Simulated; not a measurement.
# SiC (F-43m): P_C, q = 0, part 2 of 2

Wanted: the geometry of P_C at charge 0 in SiC (F-43m), and the states that it brings. We take a cell of 54 host atoms with 1 C taken out and 1 P put in.

Plane-wave PAW DFT, r2SCAN; relaxation and single points of a defect supercell.

So far: Set-up; Relaxing the atoms, r2SCAN.

## 2. Relaxing the atoms, r2SCAN (continued)

Level of this step: plane-wave PAW DFT, r2SCAN; relaxation of all atoms of a defect supercell; PAW set soft_1.

The steps of the relaxation:

```tsv
step	energy less that of the first step (eV)	largest force component (eV/Å)
1	0.0000	8.6532
2	-5.2972	2.2075
3	-6.1486	0.3928
4	-6.1726	0.0605
5	-6.1734	0.0082
```

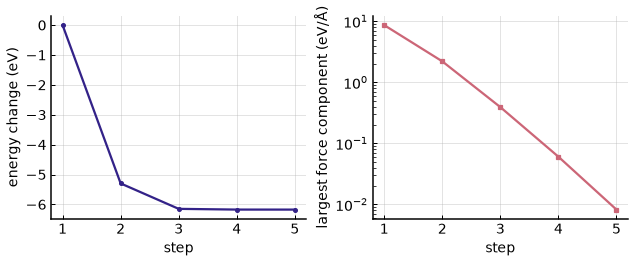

Energy and largest force along the relaxation.

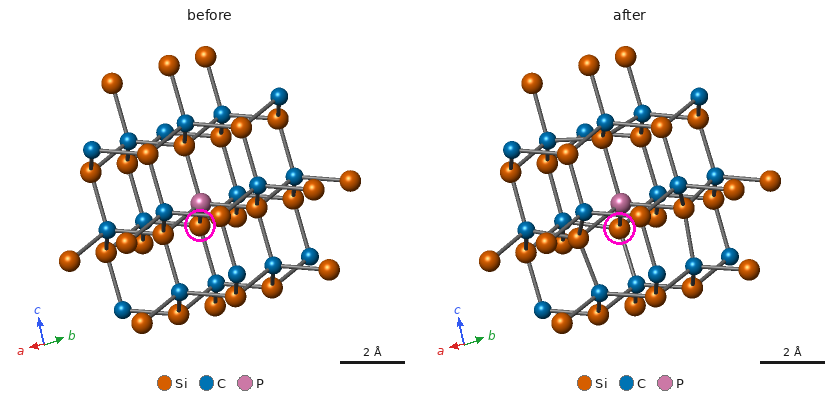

Before and after: the atoms that start within 5 Å of the centre. Si27, which moves most, is ringed if it is among them.

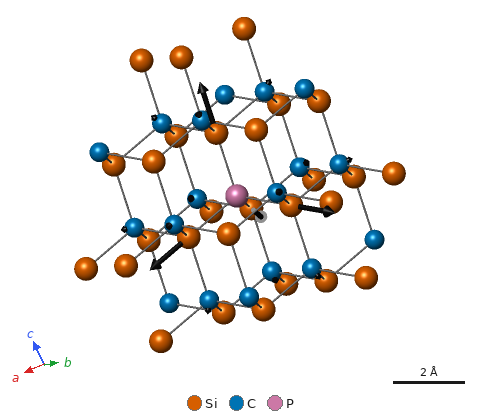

Displacements in the relaxation from the typed sites near the centre, exaggerated, the mean shift taken out; the longest in the cell stands for 0.25 Å.

The atoms that moved most (Å, from the sites as typed, ahead of the random displacement, the mean shift of all atoms taken out):

```tsv
atom	dx	dy	dz	length
Si27	-0.145	-0.145	-0.145	0.252
Si33	0.140	-0.140	0.140	0.242
Si29	0.140	0.140	-0.140	0.242
Si45	-0.140	0.140	0.139	0.242
C10	0.009	-0.025	-0.025	0.036
C22	-0.025	0.009	-0.025	0.036
C26	-0.025	-0.025	0.009	0.036
C30	0.025	0.025	0.006	0.035
```

The largest force component ends at 0.0082 eV/Å, within the tolerance of 0.02 eV/Å. The energy fell by 6.17 eV, counted from the randomly displaced start.

Neighbours of P28 at the end:

```tsv
atom	distance (Å)
Si45	2.130
Si29	2.130
Si33	2.130
Si27	2.133
C26	3.112
C10	3.112
C22	3.112
C16	3.114
C44	3.114
C32	3.114
C40	3.114
C24	3.114
C12	3.114
C34	3.119
C46	3.119
C30	3.119
```

## 3. Single point on the relaxed structure

This run also reports how far each state near the gap is spread, and the spin density at the nuclei.

File q0_M1.point/input.yaml:

```yaml
crystal:
  checkpoint: "../q0_M1.relax.run"
  host: checkpoint
basis:
  ecutwfc: 500
  xc_grid: 2
hamiltonian:
  xc: r2scan
  pseudopotentials: { kind: paw, paw: { folder: soft_1 } }
kpoints:
  mp_grid: { grid: [2, 2, 2], shift: [0.5, 0.5, 0.5] }
magnetization:
  spin_polarized: true
  initial_magnetization: 1
  spin_locking: { lock_magnetization: hard }
scf:
  occupations: { method: fixed }
  max_iter: 60
output:
  forces: true
  eigenvalues: true
  charged_corrections:
    epsilon: 7.06
    static_epsilon: 10.43
    defect_position: [0.416667, 0.416667, 0.416667]
  eigenstates: { localisation: true }
  populations: true
  efg: {}
checkpoint:
  read: "../q0_M1.relax.run"
  write: "../q0_M1.point.run"
  compress: false
  write_wavefunctions: false
  write_every: 100000
```

Started as:

```sh
$ dft run input.yaml --threads 4 --pin off --max-ram 7536MiB --backend cpu --events-out ev --progress --plain --runs-dir out
```

Numbers of over 12 decimals in the logs are rounded to 6 here.

Output:

```text
[...]
crystal.checkpoint: the structure is that of <dir>, a `relax` run, at its step 5: its result, under r2scan at a charge of 0 e; 54 atoms read, 0 with a starting moment; crystal.structure_sha256 for this input is
[...]
Crystal: 54 atoms, lattice volume = 558.142 Å³
Basis set: ecut = 500 eV, 14163 PW (Γ), exchange–correlation on 144×144×144 points (8 copies of the dense FFT grid, shifted against one another)
Bands: 163, of which v1, the nominal top of the filled ones, is band 109 counted from 1 (108 counted from 0)
Symmetry: 1 space group operations
[...]
k-points: 4 of 8 (time reversal used)
[...]
Stability of the state it starts from, as read at its close in the collinear treatment: not read, because the mixer in use, unlike msr1, does not test its closes by its own steps (another_mixer); its run was given moments
Starting moments: Σ|m| = 1 μB on 54 of 54 sites; this step starts from the density that it was given
[...]
SCF iter   1: F=—  HF=-24570.574236 eV  |F-HF|=—  |Δ(HF+E_count)|=         —  Δρ=2.48e-7 (↑2.46e-7 ↓2.48e-7)  dr2=1.06e-9  dr2_τ=5.29e-12  dr2_m=8.85e-13  M=1.000 μB ∫|m|=1.039 μB  β_m=1.20  ethr=1.68e-12  ⟨swp⟩=3.0  Hψ=3054  notcnv=0
[...]
SCF iter   2: F=-24570.574236 eV  HF=-24570.574236 eV  |F-HF|=2.40e-10  |Δ(HF+E_count)|=  2.33e-10  Δρ=1.88e-7 (↑1.88e-7 ↓1.88e-7)  dr2=6.27e-10  dr2_τ=2.93e-12  dr2_m=2.08e-14  M=1.000 μB ∫|m|=1.039 μB  ethr=1.00e-12  ⟨swp⟩=1.0  Hψ=1336  notcnv=0
SCF 1 converged in 2 iterations: F = -24570.574236 eV  dr2 = 6.27e-10
[...]
this state was not tested for a lower state beside it, because the mixer in use, unlike msr1, does not test its closes by its own steps (another_mixer; see scf.mixing.algorithm and scf.lower_state_search)
SCF converged after 2 iterations
Magnetization: 1.0000 μB (109.0000 up, 108.0000 down)
Absolute magnetization: 1.0431 μB (∫|ρ↑−ρ↓|, with the PAW one-centre terms)
[...]
Per-site moments (μB) at R_I (Å): [(0.00380282, 0.777676), (0.00459781, 0.778243), (0.00452273, 0.768340), [... 51 left out ...]
Free energy (F): -24570.574236 eV
[...]
Internal energy: -24570.574236 eV  (E = F + TS)
E sigma→0 (E₀):  -24570.574236 eV
Fermi energy:    11.861008 (↑ 12.041991, ↓ 9.474742) eV
[...]
--- Forces (eV/Å), atoms counted from 1 ---
  atom   1  Si     0.00112626    -0.00203042    -0.00177674
  atom   2  C     -0.00154213    -0.00085383     0.00677228
  [... 7 atoms left out ...]
  atom  10  C     -0.00287119     0.00639926     0.00037285
  [... 1 atom left out ...]
  atom  12  C     -0.00365915    -0.00090482     0.00483667
  [... 9 atoms left out ...]
  atom  22  C     -0.00002803     0.00181097     0.00169080
  [... 1 atom left out ...]
  atom  24  C      0.00058194    -0.00299001     0.00508812
  [... 1 atom left out ...]
  atom  26  C     -0.00037920     0.00044622    -0.00376710
  atom  27  Si     0.00232479    -0.00244279    -0.00135804
  atom  28  P      0.00096146    -0.00303039    -0.00324047
  atom  29  Si     0.00027895     0.00180407    -0.00192872
  [... 3 atoms left out ...]
  atom  33  Si     0.00324653     0.00239095    -0.00329741
  [... 11 atoms left out ...]
  atom  45  Si     0.00053310     0.00471513     0.00559038
  [... 9 atoms left out ...]
  max |Σ_I F_I| component: 5.63e-3 eV/Å
--- PAW observables at the nuclei: V_zz in 10²¹ V/m², potentials from the cell's mean, atoms counted from 1 ---
  [... 18 lines on atoms farther from the defect left out ...]
  atom  10  C  V_zz =    +0.500957   η = 0.8045   by run symmetry: allowed
            electrostatic potential = -418.782273 V   contact ρ = 865.597906 e/Å³   contact ρ_s (e/Å³): all electrons +0.136884, valence +0.127136
  [... 2 lines on atoms farther from the defect left out ...]
  atom  12  C  V_zz =    -0.515040   η = 0.9530   by run symmetry: allowed
[...]
atom  22  C  V_zz =    +0.500792   η = 0.8069   by run symmetry: allowed
[...]
atom  24  C  V_zz =    -0.515206   η = 0.9532   by run symmetry: allowed
[...]
atom  26  C  V_zz =    +0.501305   η = 0.8047   by run symmetry: allowed
[...]
atom  27  Si V_zz =    +2.647924   η = 0.0035   by run symmetry: allowed
[...]
atom  28  P  V_zz =    +0.097994   η = 0.0250   by run symmetry: allowed
[...]
atom  29  Si V_zz =    +2.529048   η = 0.0320   by run symmetry: allowed
[...]
atom  33  Si V_zz =    +2.533002   η = 0.0343   by run symmetry: allowed
[...]
atom  45  Si V_zz =    +2.525666   η = 0.0367   by run symmetry: allowed
[...]
--- Band table (eV; the first three rows and the last of 8) ---
[...]
[... further k-points left out ...]
--- Löwdin populations: 54 sites ---
  site symbol       q [e]    m [muB]
     0     Si      2.9544     0.0204
     1      C      4.9810     0.0122
  [... 7 atoms left out ...]
     9      C      4.9772     0.0072
  [... 1 atom left out ...]
    11      C      4.9761     0.0032
  [... 9 atoms left out ...]
    21      C      4.9772     0.0072
  [... 1 atom left out ...]
    23      C      4.9761     0.0032
  [... 1 atom left out ...]
    25      C      4.9772     0.0072
    26     Si      3.0889     0.0385
    27      P      5.0632     0.0207
    28     Si      3.0863     0.0327
  [... 3 atoms left out ...]
    32     Si      3.0862     0.0328
  [... 11 atoms left out ...]
    44     Si      3.0862     0.0327
  [... 9 atoms left out ...]
  spilling = 0.010913 (of n_electrons = 217.000000)
```

It took 22 s on 4 threads of Intel Xeon 6975P-C (Granite Rapids), shared host; peak memory 2.8 GiB; 84 s of CPU time.

From eigenstates.tsv, first k-point; energies on the run's zero. The participation number counts the atoms that a state is spread over, of 54; bands count from 0.

```tsv
spin	band	energy (eV)	occupation	participation	largest share on	share
down	102	8.707	1.00	33.0	C18	0.08
down	103	8.838	1.00	31.1	P28	0.08
down	104	8.973	1.00	33.7	P28	0.07
down	105	8.973	1.00	33.7	P28	0.07
down	106	9.474	1.00	36.4	P28	0.06
down	107	9.475	1.00	36.4	P28	0.06
down	108	12.213	0.00	46.3	Si27	0.05
down	109	12.335	0.00	48.5	Si33	0.04
down	110	12.335	0.00	48.6	Si7	0.03
down	111	13.047	0.00	44.2	P28	0.05
down	112	13.047	0.00	44.2	P28	0.05
up	103	8.818	1.00	31.2	P28	0.08
up	104	8.964	1.00	33.8	P28	0.07
up	105	8.964	1.00	33.8	P28	0.07
up	106	9.465	1.00	36.4	P28	0.06
up	107	9.465	1.00	36.4	P28	0.06
up	108	12.042	1.00	45.0	Si27	0.05
up	109	12.236	0.00	48.2	Si33	0.04
up	110	12.236	0.00	48.2	Si7	0.04
up	111	12.946	0.00	48.8	Si5	0.03
up	112	12.963	0.00	43.6	P28	0.05
up	113	12.963	0.00	43.6	P28	0.05
```

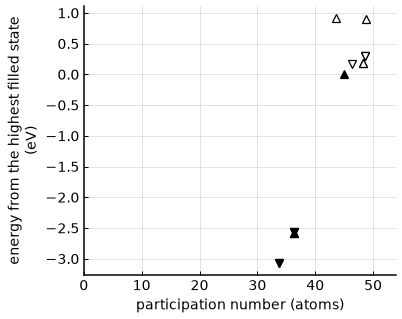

States next to the filling edge at the first k-point: energy against spread. Filled marks are occupied, open marks empty; triangles up and down are the spins.

Löwdin populations of the atoms near the centre, and their excess over far atoms of the same element, which can also hold differences between inequivalent host sites (the log counts sites from 0):

```tsv
atom	distance from the centre (Å)	electrons	excess
P28	0.01	5.063	-
Si29	2.13	3.086	0.134
Si27	2.13	3.089	0.136
Si45	2.13	3.086	0.134
Si33	2.13	3.086	0.134
C22	3.11	4.977	0.002
C10	3.11	4.977	0.002
C26	3.11	4.977	0.002
```

The atoms' spheres hold 0.17 of the 1 μB, none over 0.01 μB.

Contact couplings A = (2/3) μ0 ge μB gN μN ρs / (2S h), for each element's most abundant magnetic isotope:

```tsv
atom	isotope	distance from the centre (Å)	contact spin density (e/Å³)	A (MHz)
P28	31P	0.01	0.608	163.1
C2	13C	5.33	0.181	30.2
C30	13C	3.12	0.154	25.6
C46	13C	3.12	0.154	25.6
C34	13C	3.12	0.154	25.6
C22	13C	3.11	0.137	22.9
C26	13C	3.11	0.137	22.8
C10	13C	3.11	0.137	22.8
C14	13C	4.35	0.136	22.6
C6	13C	4.35	0.135	22.6
```

From the caveats of place-levels on the r2SCAN run of this state at a 2×2×2 shifted mesh, each cut to its opening words:

- charge 0 (1 μB): a band-filling correction moves a carrier to the host's band edge, which changes its energy by -0.181 eV
- charge 0 (1 μB): flagged: stability check not made

## 4. Outcome

| Item | Value |
| --- | --- |
| charge | 0 |
| total moment | 1.00 μB, locked in the input |
| energy gained in the first finished relaxation of this state as set up | 6.17 eV, from the randomly displaced start |
| largest displacement from the ideal sites | 0.25 Å |
| neighbours of P28 | Si 2.13, Si 2.13, Si 2.13, Si 2.13, C 3.11, C 3.11, C 3.11, C 3.11, C 3.11, C 3.11, C 3.11, C 3.11, C 3.11, C 3.12 Å |
| move of P28 off its site | 0.01 Å |
| states at the filling edge | highest filled above lowest empty |

**Reading.** At charge 0 the cell relaxes by 6.17 eV from its start (a figure that depends in part on that start) in its first finished relaxation; after the last one (r2SCAN) atoms stand up to 0.25 Å from the ideal sites. place-levels (r2SCAN) holds charge 0 at 1 μB, and puts (+1/0) at 1.77 eV (with band filling) (no change of the lowest state) and (0/−1) at 1.75 eV (with band filling) (no change of the lowest state) above the valence top, with a gap of 1.71 eV. The energy fell by 6.173 eV from the randomly displaced start; against the sites as typed, Si27 ends farthest off, by 0.25 Å, once the mean shift is taken out. Under r2SCAN at a 2×2×2 shifted mesh, the highest filled level lies above the lowest empty one, over k-points or spin channels, which fixed occupations don't describe. Under r2SCAN at a 2×2×2 shifted mesh, the place-levels run that reads this state adds a band-filling term of -0.18 eV, which it does where it finds carriers beyond a band edge of the host. Under r2SCAN the spin or a carrier reads as spread out; as far as it is, those hyperfine couplings shrink as the cell grows and aren't those of a centre alone. Limits: r2SCAN makes the gap too small and tends to spread out bound carriers.

[Logs are printed without paths, hosts, clocks, repeated set-up lines and the standing remarks that a program may print on its own settings, such as how far it seeks lower states.]

[Hosts, paths, dates, database ids (printed as entryN), source tags and the programs' standing remarks are cut or masked in the printed files.]

[A defect's name tells the site on which it was built; relaxed atoms can leave that site.]

[For some hosts the program warned that the k-mesh of the response run may be too coarse for force constants and the static dielectric constant; such warnings are not shown here.]
